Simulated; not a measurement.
# How the atoms of CdGeAs₂ vibrate

CdGeAs₂, tetragonal, space group I4̄2d (No. 122); a = 5.981 Å and c = 11.299 Å. Drawn are three of the zone-centre modes. The arrows give direction and relative size of each atom's displacement. Modes computed with r²SCAN by linear response (a plane-wave cutoff of 500 eV and 8 × 8 × 8 k-points), at the computed lattice constants.

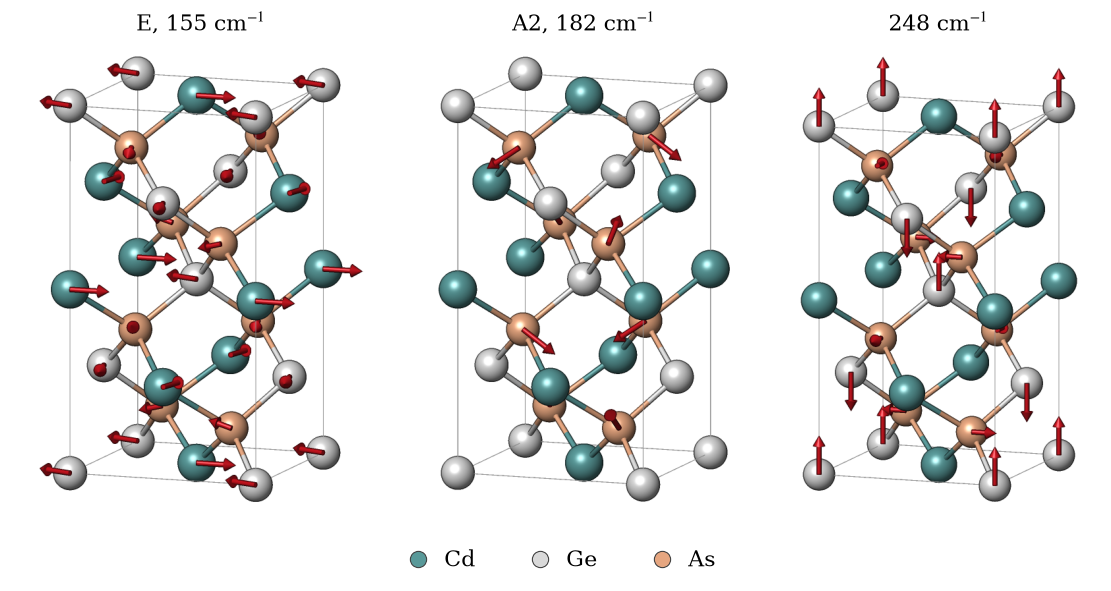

- The E mode at 155 cm⁻¹ is twofold, so the motion can also point elsewhere; in it Cd has 47 % of the kinetic energy.
- The A2 mode at 182 cm⁻¹: only As atoms move.
- The mode at 248 cm⁻¹: Ge has 52 % of the kinetic energy.

Run time: 2.2 min on 1 × NVIDIA GB200 (shared by up to 2 runs) with 16 threads of Arm Neoverse V2, shared host (DFPT phonons, r2SCAN, CdGeAs2, 8 atoms, k-mesh 8×8×8, cutoff 500 eV).
